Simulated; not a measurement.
# TiO2: substituted relatives

The structure type of TiO2 is kept and its elements are changed: Ti → Mn. Wanted are volume, gap and formation energy of each.

Program: an electronic-structure code. Level of theory: DFT r2SCAN+U, scalar-relativistic, plane waves, PAW. These are calculated values, not measurements.

## Step 1: The system as given

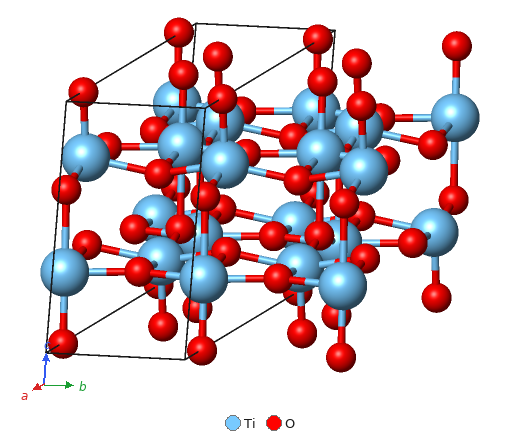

Start, viewed slightly off an axis; titanium blue, oxygen red. 1×2×1 cells are drawn. The cell drawn here is the conventional one.

Coordinates:

```
CELL_PARAMETERS angstrom
6.15358 -1.88347 0.00000
6.15358 1.88347 0.00000
-1.92833 0.00000 6.32897
ATOMIC_POSITIONS crystal
Ti 0.80471 0.80471 0.71624
Ti 0.09993 0.09993 0.71040
Ti 0.19529 0.19529 0.28376
Ti 0.90007 0.90007 0.28960
O 0.05835 0.05835 0.36998
O 0.63807 0.63807 0.70660
O 0.13281 0.13281 0.00471
O 0.94165 0.94165 0.63002
O 0.73651 0.73651 0.34750
O 0.86719 0.86719 0.99529
O 0.26349 0.26349 0.65250
O 0.36193 0.36193 0.29340
```

Source of the structure: the Materials Project (structure only).

## Step 2: A first look at the start

The input, input.yaml:

```yaml
crystal:
  lattice:
    - [6.1535771931, -1.8834685, 0.0]
    - [6.1535771931, 1.8834685, 0.0]
    - [-1.9283261078, 0.0, 6.3289668713]
  atoms:
    - { symbol: Ti, position: [0.804714, 0.804714, 0.716238], spin: 1.0 }
    - { symbol: Ti, position: [0.099929, 0.099929, 0.710398], spin: 1.0 }
    - { symbol: Ti, position: [0.195286, 0.195286, 0.283762], spin: 1.0 }
    - { symbol: Ti, position: [0.900071, 0.900071, 0.289602], spin: 1.0 }
    - { symbol: O, position: [0.0583525, 0.0583525, 0.369979] }
    - { symbol: O, position: [0.638069, 0.638069, 0.706603] }
    - { symbol: O, position: [0.1328115, 0.1328115, 0.004709] }
    - { symbol: O, position: [0.9416475, 0.9416475, 0.630021] }
    - { symbol: O, position: [0.7365115, 0.7365115, 0.3475] }
    - { symbol: O, position: [0.8671885, 0.8671885, 0.995291] }
    - { symbol: O, position: [0.2634885, 0.2634885, 0.6525] }
    - { symbol: O, position: [0.361931, 0.361931, 0.293397] }
basis:
  ecutwfc: 500
kpoints:
  mp_grid: { grid: [6, 6, 4] }
hamiltonian:
  xc: r2scan
  hubbard: { sites: [{ species: Ti, l: d, u_eff: 4.0 }] }
scf:
  occupations: { method: gaussian, width: 0.1 }
  lower_state_search: "off"
output:
  forces: true
  stress: true
  eigenvalues: true
  populations: true
magnetization:
  spin_polarized: true
```

Run with:

```console
$ dft run input.yaml --threads 2 --pin off --max-ram 5120MiB --backend cpu --events-out ev --progress --plain --runs-dir out
```

The program printed, cut to the lines that bear on the results:

```text
Warning: RAYON_NUM_THREADS=2 ignored (pool sized by the plan → 2); use --threads N
Ti: projections on atomic orbitals take those of the free atom [Ne] 3s2 3p6 3d2 4s2, of charge +0.00 (hamiltonian.pseudopotentials.projection_atoms); the dataset's partial waves leave at most 4.1e-7 of an orbital's norm unspanned inside its sphere
O: projections on atomic orbitals take those of the free atom [He] 2s2 2p4, of charge +0.00 (hamiltonian.pseudopotentials.projection_atoms); the dataset's partial waves leave at most 1.9e-8 of an orbital's norm unspanned inside its sphere
[...]
Pseudopotentials: kind: paw
Pseudopotential: Ti, paw, valence charge 12, recommended cutoff 500 eV (meta_gga), Ti.paw
Pseudopotential: O, paw, valence charge 6, recommended cutoff 500 eV (meta_gga), O.paw
Functional definition: r2SCAN
[...]
Crystal: 12 atoms, lattice volume = 146.706 Å³
[...]
WARN: the starting moments were not kept: the SCF closed with an absolute magnetisation of 8.9e-6 μB, where they sum to 4 μB in size (4 sites). That is at most 0.1 of that sum. Measured as dr2_m measures the in/out step, that magnetisation stands 9.3e-12 eV from none, at or under the [...]
  atom   7  O      0.09343481     0.00000000     0.05884994
  atom   8  O     -0.01971500    -0.00000000    -0.24801701
[...]
--- Stress (GPa, compression-positive) ---
       -2.337636       0.000000       0.128899
        0.000000      -1.402513      -0.000000
        0.128898      -0.000000      -3.973262
  P = ⅓ Tr σ = -2.5711 GPa (-25.711 kbar)
--- Band table (eV; the first three rows and the last of 94) ---
[...]
Occupation matrices written to <dir>
--- Löwdin populations: 12 sites ---
  site symbol       q [e]    m [muB]
     0     Ti     10.4166    -0.0000
     1     Ti     10.3962    -0.0000
     2     Ti     10.4166    -0.0000
     3     Ti     10.3962    -0.0000
     4      O      6.7545     0.0000
     5      O      6.7676     0.0000
     6      O      6.6564     0.0000
     7      O      6.7545     0.0000
     8      O      6.8165    -0.0000
     9      O      6.6564     0.0000
    10      O      6.8165    -0.0000
    11      O      6.7676     0.0000
  spilling = 0.004002 (of n_electrons = 96.000000)
```

Run time: 1.7 min. Hardware: 2 threads of Oxide Virtual Turin-like (Zen 5), shared host; peak memory 1.9 GiB.

By site:

```csv
atom,Löwdin electrons
Ti1,10.42
Ti2,10.40
Ti3,10.42
Ti4,10.40
O5,6.75
O6,6.77
O7,6.66
O8,6.75
O9,6.82
O10,6.66
O11,6.82
O12,6.77
```

The Löwdin counts miss 0.38 of the 96 electrons, which the atomic orbitals do not span, so they are no charges.

The probe gives pressure -2.6 GPa, largest force 0.25 eV/Å, gap on this mesh 3.63 eV.

## Step 3: Relaxing cell and atoms

The input, input.yaml:

```yaml
crystal:
  lattice:
    - [6.1535771931, -1.8834685, 0.0]
    - [6.1535771931, 1.8834685, 0.0]
    - [-1.9283261078, 0.0, 6.3289668713]
  atoms:
    - { symbol: Ti, position: [0.804714, 0.804714, 0.716238] }
    - { symbol: Ti, position: [0.099929, 0.099929, 0.710398] }
    - { symbol: Ti, position: [0.195286, 0.195286, 0.283762] }
    - { symbol: Ti, position: [0.900071, 0.900071, 0.289602] }
    - { symbol: O, position: [0.0583525, 0.0583525, 0.369979] }
    - { symbol: O, position: [0.638069, 0.638069, 0.706603] }
    - { symbol: O, position: [0.1328115, 0.1328115, 0.004709] }
    - { symbol: O, position: [0.9416475, 0.9416475, 0.630021] }
    - { symbol: O, position: [0.7365115, 0.7365115, 0.3475] }
    - { symbol: O, position: [0.8671885, 0.8671885, 0.995291] }
    - { symbol: O, position: [0.2634885, 0.2634885, 0.6525] }
    - { symbol: O, position: [0.361931, 0.361931, 0.293397] }
basis:
  ecutwfc: 500
kpoints:
  mp_grid: { grid: [6, 6, 4] }
hamiltonian:
  xc: r2scan
  hubbard: { sites: [{ species: Ti, l: d, u_eff: 4.0 }] }
scf:
  occupations: { method: gaussian, width: 0.02 }
output:
  forces: true
  stress: true
  eigenvalues: true
relax:
  adjacent_minimum: "off"
  f_tol: 0.005
  max_steps: 80
  cell: { stress_tol: 0.05 }
```

Run with:

```console
$ dft run input.yaml --threads 2 --pin off --max-ram 5120MiB --backend cpu --events-out ev --progress --plain --runs-dir out
```

The program printed:

```text
Warning: RAYON_NUM_THREADS=2 ignored (pool sized by the plan → 2); use --threads N
Ti: projections on atomic orbitals take those of the free atom [Ne] 3s2 3p6 3d2 4s2, of charge +0.00 (hamiltonian.pseudopotentials.projection_atoms); the dataset's partial waves leave at most 4.1e-7 of an orbital's norm unspanned inside its sphere
O: projections on atomic orbitals take those of the free atom [He] 2s2 2p4, of charge +0.00 (hamiltonian.pseudopotentials.projection_atoms); the dataset's partial waves leave at most 1.9e-8 of an orbital's norm unspanned inside its sphere
Engine: dft, x86_64-unknown-linux-gnu
[... 4 set-up lines as earlier in the session ...]
  parameter k0 = 0.174
  parameter k1 = 0.065
  parameter a1 = 4.9479
  exchange = r2scan_x(k0 = k0, k1 = k1, a1 = a1)
  correlation = r2scan_c
Crystal: 12 atoms, lattice volume = 146.706 Å³
Basis set: ecut = 500 eV, 3713 PW (Γ), exchange–correlation on 192×192×200 points (64 copies of the dense FFT grid, shifted against one another)
Bands: 60, of which v1, the nominal top of the filled ones, is band 48 counted from 1 (47 counted from 0)
Symmetry: 4 space group operations
Space group: C2/m (ITA 12), of the structure as read, at distance tolerance 5.3e-5 Å
k-points: 47 of 144
Non-local potential: Ti, projectors of the file, l = 0: 3, l = 1: 2, l = 2: 3, l = 3: 1
Non-local potential: O, projectors of the file, l = 0: 2, l = 1: 2, l = 2: 1
PAW form: soft (Blöchl's): semilocal exchange-correlation on the pseudo side does not see the compensation charge
PAW frozen core: Ti, regenerated for the run's functional (the file was generated under x = pbe(κ = 0.804, μ = 0.2195149727645171), c = pbe(β = 0.06672455060314922))
PAW frozen core: O, regenerated for the run's functional (the file was generated under x = pbe(κ = 0.804, μ = 0.2195149727645171), c = pbe(β = 0.06672455060314922))
PAW one-centre angular grid: Ti, 590 points (default); XC on 160 Gauss nodes
PAW one-centre angular grid: O, 302 points (default); XC on 160 Gauss nodes
Initial density: superposition of atomic densities (chi_scale 0.1, normalization cell, long waves of neutral atoms under a Hubbard term (reshape's long-wave potential 0.08 eV rms, cloud 2.26 Å wide))
Initial wavefunctions: pseudopotential atomic-orbital guess
Functional: x = r2scan, c = r2scan; τ floored in thin density (d = 2e-4 eV/Å³)
SCF iter   1: F=—  HF=-14573.534107 eV  |F-HF|=—  |Δ(HF+E_count)|=         —  Δρ=9.75e-2  dr2=1.51e1  dr2_τ=2.10e0  ethr=3.10e-3  ⟨swp⟩=5.0  Hψ=10622  notcnv=0
preconditioner: auto → Resta (q_TF=auto, 2.542 Å⁻¹)  ε∞=5.4  [insulator: Δε(μ)=4.614 eV  Ē_g=11.639 eV  σ=0.020 eV  W_gap=1.00  n_scr=44 (ndim 8)  ℏωp=24.5 eV  f_vac=0.047  D(μ)=0.00/eV (n_scr^D=0)  ε∞_Penn≈5.4]
SCF iter   2: F=—  HF=-14571.862493 eV  |F-HF|=—  |Δ(HF+E_count)|=    1.67e0  Δρ=5.02e-2  dr2=2.35e0  dr2_τ=8.33e-1  ethr=3.10e-3  ⟨swp⟩=3.0  Hψ=5906  notcnv=0  defer=248
SCF iter   3: F=—  HF=-14571.990864 eV  |F-HF|=—  |Δ(HF+E_count)|=   1.28e-1  Δρ=2.45e-2  dr2=7.44e-1  dr2_τ=4.21e-2  ethr=2.45e-3  ⟨swp⟩=3.0  Hψ=4074  notcnv=0  defer=248
SCF iter   4: F=—  HF=-14572.160629 eV  |F-HF|=—  |Δ(HF+E_count)|=   1.70e-1  Δρ=1.38e-2  dr2=3.32e-1  dr2_τ=2.77e-2  ethr=7.75e-4  ⟨swp⟩=2.1  Hψ=4784  notcnv=0  defer=249
SCF iter   5: F=—  HF=-14572.125023 eV  |F-HF|=—  |Δ(HF+E_count)|=   3.56e-2  Δρ=3.50e-3  dr2=3.22e-2  dr2_τ=1.05e-3  ethr=3.46e-4  ⟨swp⟩=3.0  Hψ=4257  notcnv=0  defer=249
SCF iter   6: F=—  HF=-14572.125805 eV  |F-HF|=—  |Δ(HF+E_count)|=   7.81e-4  Δρ=1.63e-3  dr2=4.95e-3  dr2_τ=3.79e-4  ethr=3.36e-5  ⟨swp⟩=2.7  Hψ=4742  notcnv=0  defer=251
SCF iter   7: F=—  HF=-14572.127047 eV  |F-HF|=—  |Δ(HF+E_count)|=   1.24e-3  Δρ=1.05e-3  dr2=1.71e-3  dr2_τ=1.22e-4  ethr=5.16e-6  ⟨swp⟩=2.3  Hψ=4022  notcnv=0  defer=251
SCF iter   8: F=—  HF=-14572.127028 eV  |F-HF|=—  |Δ(HF+E_count)|=   1.93e-5  Δρ=3.89e-4  dr2=2.41e-4  dr2_τ=2.34e-5  ethr=1.78e-6  ⟨swp⟩=2.0  Hψ=4262  notcnv=0  defer=251
SCF iter   9: F=—  HF=-14572.127127 eV  |F-HF|=—  |Δ(HF+E_count)|=   9.87e-5  Δρ=1.69e-4  dr2=4.86e-5  dr2_τ=3.07e-6  ethr=2.51e-7  ⟨swp⟩=2.0  Hψ=3852  notcnv=0  defer=251
SCF iter  10: F=—  HF=-14572.127293 eV  |F-HF|=—  |Δ(HF+E_count)|=   1.67e-4  Δρ=5.51e-5  dr2=5.31e-6  dr2_τ=2.68e-7  ethr=5.06e-8  ⟨swp⟩=2.0  Hψ=3762  notcnv=0  defer=251
SCF iter  11: F=—  HF=-14572.127295 eV  |F-HF|=—  |Δ(HF+E_count)|=   1.42e-6  Δρ=2.59e-5  dr2=1.10e-6  dr2_τ=1.21e-7  ethr=5.53e-9  ⟨swp⟩=2.0  Hψ=3992  notcnv=0  defer=251
SCF iter  12: F=-14572.127295 eV  HF=-14572.127295 eV  |F-HF|=8.58e-9  |Δ(HF+E_count)|=   1.30e-8  Δρ=5.37e-6  dr2=6.50e-8  dr2_τ=3.05e-9  ethr=1.04e-10  ⟨swp⟩=10.8  Hψ=13553  notcnv=0
SCF 1 converged in 12 iterations: F = -14572.127295 eV  dr2 = 6.50e-8
relax step   1: F+E_penalty+E_count = -14572.12729491 eV  Δ(F+E_penalty+E_count) = +0.000e0 eV  max|allowed force component| = 2.480e-1 eV/Å  Δτ_max = 0.0000 Å  P = -2.571 GPa  Ω = 146.706 Å³  (12 SCF iters, dr2 threshold 1.00e-7 eV, accepted)
[... from here on, the SCF cycles and remarks between the steps are left out ...]
relax step   2: F+E_penalty+E_count = -14572.15122573 eV  Δ(F+E_penalty+E_count) = -2.393e-2 eV  max|allowed force component| = 1.038e-1 eV/Å  Δτ_max = 0.0119 Å  P = -0.556 GPa  Ω = 145.341 Å³  energy of the carried Pulay correction = +8.398e-4 eV  (7 SCF iters, dr2 threshold 1.20e-6 eV, accepted)
relax step   3: F+E_penalty+E_count = -14572.15602898 eV  Δ(F+E_penalty+E_count) = -4.803e-3 eV  max|allowed force component| = 9.963e-2 eV/Å  Δτ_max = 0.0055 Å  P = +0.219 GPa  Ω = 144.829 Å³  energy of the carried Pulay correction = +1.156e-3 eV  (6 SCF iters, dr2 threshold 1.20e-6 eV, accepted)
relax step   4: F+E_penalty+E_count = -14572.15759066 eV  Δ(F+E_penalty+E_count) = -1.562e-3 eV  max|allowed force component| = 5.377e-2 eV/Å  Δτ_max = 0.0062 Å  P = +0.242 GPa  Ω = 144.821 Å³  energy of the carried Pulay correction = +1.162e-3 eV  (5 SCF iters, dr2 threshold 6.20e-7 eV, accepted)
relax step   5: F+E_penalty+E_count = -14572.15819471 eV  Δ(F+E_penalty+E_count) = -6.040e-4 eV  max|allowed force component| = 5.857e-2 eV/Å  Δτ_max = 0.0117 Å  P = +0.050 GPa  Ω = 144.977 Å³  energy of the carried Pulay correction = +1.065e-3 eV  (7 SCF iters, dr2 threshold 1.98e-7 eV, accepted)
relax step   6: F+E_penalty+E_count = -14572.15850699 eV  Δ(F+E_penalty+E_count) = -3.123e-4 eV  max|allowed force component| = 1.694e-2 eV/Å  Δτ_max = 0.0052 Å  P = +0.018 GPa  Ω = 144.959 Å³  energy of the carried Pulay correction = +1.076e-3 eV  (6 SCF iters, dr2 threshold 2.14e-7 eV, accepted)
relax step   7: F+E_penalty+E_count = -14572.15851296 eV  Δ(F+E_penalty+E_count) = -5.973e-6 eV  max|allowed force component| = 5.547e-3 eV/Å  Δτ_max = 0.0007 Å  P = -0.000 GPa  Ω = 144.974 Å³  energy of the carried Pulay correction = +1.067e-3 eV  (6 SCF iters, dr2 threshold 1.79e-8 eV, accepted)
relax step   8: F+E_penalty+E_count = -14572.15851454 eV  Δ(F+E_penalty+E_count) = -1.573e-6 eV  max|allowed force component| = 1.442e-3 eV/Å  Δτ_max = 0.0003 Å  P = -0.001 GPa  Ω = 144.976 Å³  energy of the carried Pulay correction = +1.066e-3 eV  (6 SCF iters, dr2 threshold 1.92e-9 eV, accepted)
relax step   9: F+E_penalty+E_count = -14572.15737008 eV  Δ(F+E_penalty+E_count) = +1.144e-3 eV  max|allowed force component| = 1.363e-3 eV/Å  Δτ_max = 0.0000 Å  P = +0.004 GPa  Ω = 144.976 Å³  stress off target by 1.35e-2 GPa  SCF on the basis re-selected at this cell (its energy is not comparable with the rows above)  (5 SCF iters)
basis re-selected at this cell: Δ(F+E_penalty+E_count) = +1.144e-3 eV, ΔP = +0.006 GPa vs the last step (what re-selecting the basis moved, of the pressure what is left beyond the Pulay correction that the steps carried, after the strain that the cell walked since its last selection, with what the two solves' SCF thresholds leave and, on support functions, any second-order correction that the steps lacked; it is no measure of the basis error at this ecutwfc). The dense FFT grid was sized anew with the basis: this SCF ran on 48×48×48 points, the steps before it on 48×48×50, so part of this shift can come from that change (see relax.cell in the input reference). This SCF's stress stands 1.35e-2 GPa from its target on what of the cell is left free (relax.cell.stress_tol is 5.00e-2 GPa) and its largest allowed force component is 1.36e-3 eV/Å (relax.f_tol is 5.00e-3 eV/Å): within both
SCF converged after 5 iterations
Free energy (F): -14572.157370 eV
Harris-Foulkes:  -14572.157370 eV  (|F-HF|=0.00e0)
Internal energy: -14572.157370 eV  (E = F + TS)
E sigma→0 (E₀):  -14572.157370 eV
Fermi energy:    8.115182 eV
--- Per-component energies (eV) ---
  E_band       = -1089.702122
  E_kinetic    = 2500.133119
  E_local      = -7950.496392  (includes V_loc(G=0)·N_el)
  E_nonlocal   = 379.641152
  E_hartree    = 3129.754348
  E_xc         = -965.527905
  E_vxc        = -1386.841383  (∫ρ·V_xc dr)
  E_hubbard    = 12.693603  (on-site DFT+U / exact-exchange correction)
  E_vhub       = 9.061950  (the Hubbard potential's part of the band-sum identity)
  E_paw        = -5492.860237  (= ΣΔE_a)
  E_vpaw       = -992.682290  (= ΣTr[D̂ρ^β])
  E_aug_tail   = 0.008569  (compensation charges beyond the density's cutoff)
  E_vtau       = 91.964270  (kinetic-family band-sum trace: ∫τ·v_τ [+ j·A + Jᵃ·Aᵃ] dr)
  E_ewald      = -6184.234271
  E_core_change = -1.269356  (= ΣΔE_core)
  E_smearing   = -0.000000  (= −TS)
  E_closure    = 0.000000  (closes the sum)
  Σ components = -14572.157370   (vs F -14572.157370, Δ=0.00e0)
--- Forces (eV/Å), atoms counted from 1 ---
  atom   1  Ti    -0.00132190     0.00000000    -0.00046281
  atom   2  Ti     0.00028399    -0.00000000    -0.00009065
  atom   3  Ti     0.00132190    -0.00000000     0.00046281
  atom   4  Ti    -0.00028399     0.00000000     0.00009065
  atom   5  O     -0.00136281    -0.00000000     0.00037622
  atom   6  O     -0.00032224     0.00000000     0.00002850
  atom   7  O     -0.00000267     0.00000000    -0.00051955
  atom   8  O      0.00136281     0.00000000    -0.00037622
  atom   9  O     -0.00001231     0.00000000    -0.00025113
  atom  10  O      0.00000267    -0.00000000     0.00051955
  atom  11  O      0.00001231    -0.00000000     0.00025113
  atom  12  O      0.00032224    -0.00000000    -0.00002850
  max |Σ_I F_I| component: 3.25e-19 eV/Å
--- Stress (GPa, compression-positive) ---
        0.002229       0.000000      -0.000548
        0.000000      -0.002901      -0.000000
       -0.000551      -0.000000       0.013482
  P = ⅓ Tr σ = 0.0043 GPa (0.043 kbar)
--- Band table (eV; the first three rows and the last of 47) ---
  k-point 0: bands = ["-53.1891", "-53.1748", "-53.0487", "-53.0410", "-28.4708", "-28.4173", "-28.3858", "-28.3085", "-28.2661", "-28.2640", "-28.2438", "-28.2114", "-28.1563", "-28.1513", "-28.1397", "-28.1383", "-12.3651", "-11.5708", "-11.1587", "-10.9447", "-10.9252", "-10.8221", "-10.5056", "-10.4243", "1.9073", "2.0070", "2.2146", "2.2634", "2.6456", "2.7680", "2.9373", "3.0516", "3.2220", "3.7351", "4.2420", "4.3011", "4.4788", "4.7933", "4.8711", "4.9979", "5.0035", "5.0641", "5.2872", "5.3243", "5.3899", "5.5029", "5.8111", "6.0359", "9.9597", "10.2324", "10.2786", "10.3679", "10.5014", "10.9137", "11.1742", "11.4505", "11.6287", "11.6469", "11.6975", "11.8038"]
[... 3 lines left out ...]
Occupation matrices written to <dir>
--- Relaxed structure (8 steps of the walk, 8 accepted, 1 SCFs on fresh bases) ---
  F+E_penalty+E_count = -14572.15737008 eV   max|allowed force component| = 1.363e-3 eV/Å   (the final SCF, on the basis selected at the relaxed cell)
  cell:  # Å, volume = 144.9760 Å³
    - [6.134156154489336, -1.882824259396196, 0.0012504566256581688]
    - [6.134156154489336, 1.882824259396196, 0.0012504566256581618]
    - [-1.9209541040162186, -1.1788481310972742e-17, 6.275876271260638]
  atoms:
    - { symbol: Ti, position: [0.8050747106283214, 0.8050747106283214, 0.7168550107769586] }
    - { symbol: Ti, position: [0.10089212075578102, 0.10089212075578101, 0.7080743034387281] }
    - { symbol: Ti, position: [0.19492528937167844, 0.19492528937167844, 0.2831449892230417] }
    - { symbol: Ti, position: [0.899107879244219, 0.899107879244219, 0.29192569656127204] }
    - { symbol: O, position: [0.05883214810615474, 0.05883214810615474, 0.3733996676230907] }
    - { symbol: O, position: [0.6396790869674512, 0.6396790869674512, 0.706551561882257] }
    - { symbol: O, position: [0.13239725343698666, 0.13239725343698666, 0.003672005611475776] }
    - { symbol: O, position: [0.9411678518938451, 0.9411678518938451, 0.6266003323769097] }
    - { symbol: O, position: [0.7369740651906008, 0.7369740651906008, 0.3476085160695549] }
    - { symbol: O, position: [0.8676027465630134, 0.8676027465630134, 0.9963279943885245] }
    - { symbol: O, position: [0.263025934809399, 0.263025934809399, 0.6523914839304453] }
    - { symbol: O, position: [0.36032091303254876, 0.36032091303254876, 0.293448438117743] }
```

Wall time 2.9 min (2 threads of Oxide Virtual Turin-like (Zen 5), shared host); peak memory 1.6 GiB.

Relaxation path:

```csv
step,energy from step 1 (eV/cell),largest force component (eV/Å),pressure (GPa),volume (Å³)
1,0.0000,0.2480,-2.57,146.71
2,-0.0239,0.1038,-0.56,145.34
3,-0.0287,0.0996,0.22,144.83
4,-0.0303,0.0538,0.24,144.82
5,-0.0309,0.0586,0.05,144.98
6,-0.0312,0.0169,0.02,144.96
7,-0.0312,0.0055,0.00,144.97
8,-0.0312,0.0014,0.00,144.98
9,-0.0301,0.0014,0.00,144.98
```

Step 1 is the start. Step 9 repeats the geometry before it on a plane-wave basis chosen anew for that cell, so its energy need not be comparable with the rows above.

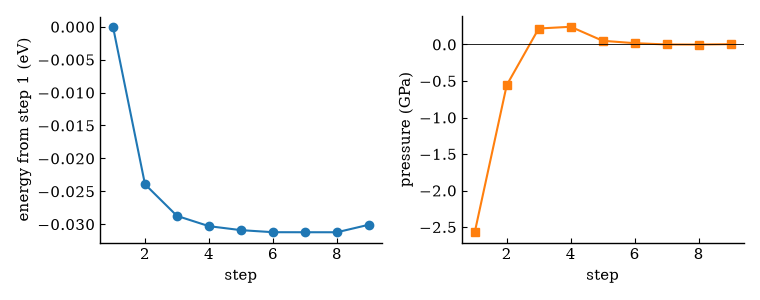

Energy and pressure along the relaxation.

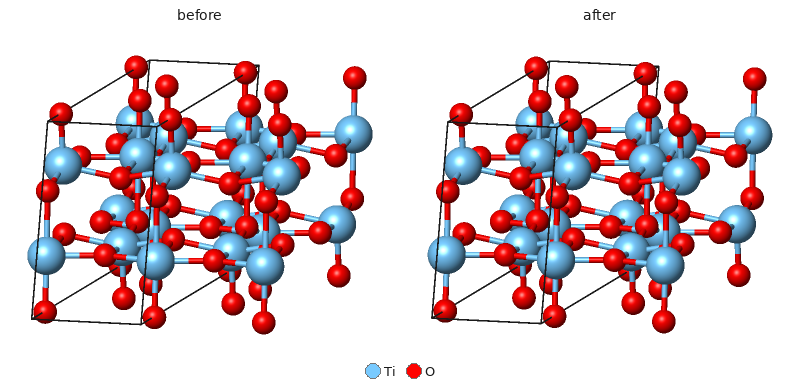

Before and after, at one scale. The change is too small to see at this scale.

Lengths and angles in the start's conventional setting:

|  | before | after | change |
| --- | --- | --- | --- |
| a (Å) | 12.307 | 12.268 | -0.3 % |
| b (Å) | 3.767 | 3.766 | 0.0 % |
| c (Å) | 6.616 | 6.563 | -0.8 % |
| β (°) | 106.95 | 107.01 | +0.1 % |
| volume (Å³/atom) | 12.23 | 12.08 | -1.2 % |
| shortest distance (Å) | 1.781 | 1.769 | -0.7 % |
| space group (0.01 Å) | C2/m | C2/m | same |

The run keeps the 4 symmetry operations of the start, so it could not have lowered the symmetry.

(Continued in part 2 of 4.)
